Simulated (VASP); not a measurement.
# Band structure of BiTeI, by element

BiTeI, trigonal, space group P3m1 (No. 156), with a = 4.396 Å and c = 7.223 Å. Calculated in VASP with the r²SCAN functional (a plane-wave cutoff of 350 eV and 6 × 6 × 4 k-points). The size of the dots shows how much of each state lies on each element, as shares of the weight projected on atoms.

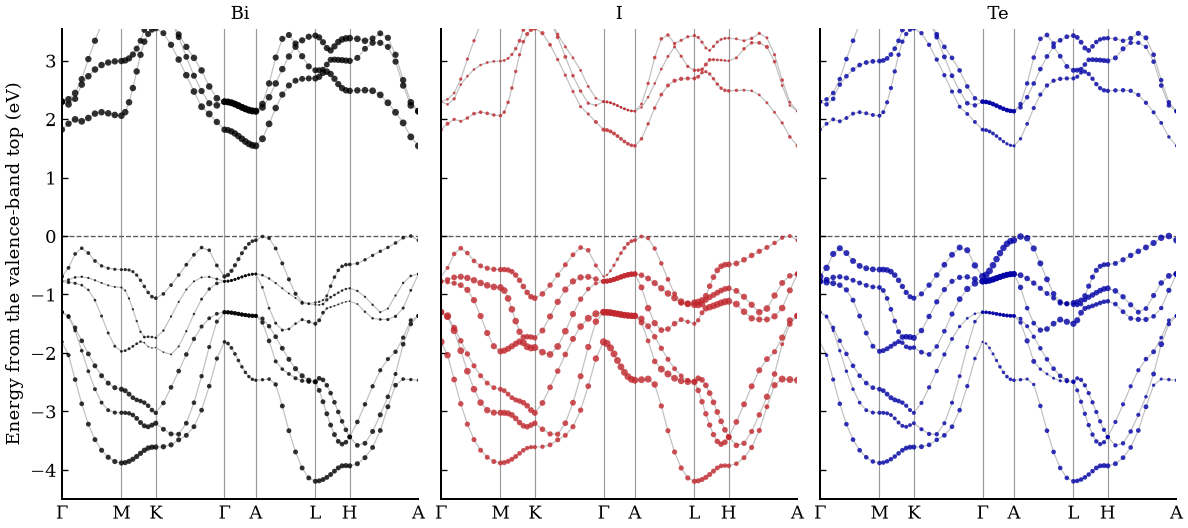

At the valence-band top, between A and H (about 11 % of the way from A), 60 % of the weight lies on Te, 22 % on I and 18 % on Bi. At the conduction-band bottom, at A, 68 % of the weight lies on Bi, 18 % on I and 14 % on Te. On the lines shown, the highest filled state is between A and H (about 11 % of the way from A), the lowest empty one at A. The gap between them is 1.54 eV and indirect; the smallest vertical gap is 1.61 eV, at A. Another maximum, between A and L (about 11 % of the way from A), lies only 8 meV lower. The run leaves out spin–orbit coupling, which for Bi and I splits and shifts bands noticeably.

Measured cost: 5 min on 4 MPI ranks of AMD EPYC 7R43 (Zen 3), shared host (VASP, SCF and bands, r2SCAN, BiTeI, 3 atoms, k-mesh 6×6×4, cutoff 350 eV).
